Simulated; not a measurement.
# Atoms in ZnAs

ZnAs in the orthorhombic space group Pbca, with a = 5.627 Å, b = 7.204 Å and c = 7.504 Å. This is the relaxed structure, by PBEsol.

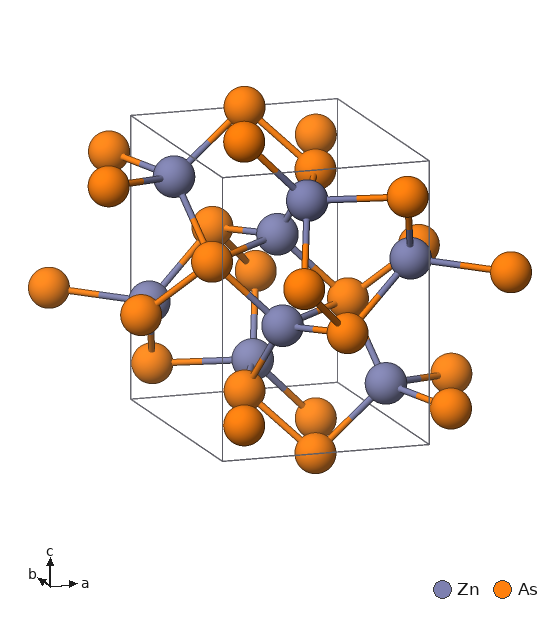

Thin lines mark the conventional cell. Atoms beyond the cell are drawn where they complete the neighbours of those inside.

Each Zn has four As neighbours, 2.45–2.65 Å away. Each As is bound to one As and four Zn. Taken together, the bonds run through the whole crystal in three dimensions.

With 8 formula units in a cell of 304.2 Å³ the density is 6.13 g/cm³. Whether ZnAs takes this structure at room conditions isn't tested here.

The run (cell relaxation, PBEsol, ZnAs, 16 atoms, k-mesh 7×6×5, cutoff 420 eV) took 4 min on 4 threads of Arm Neoverse N1, shared host.
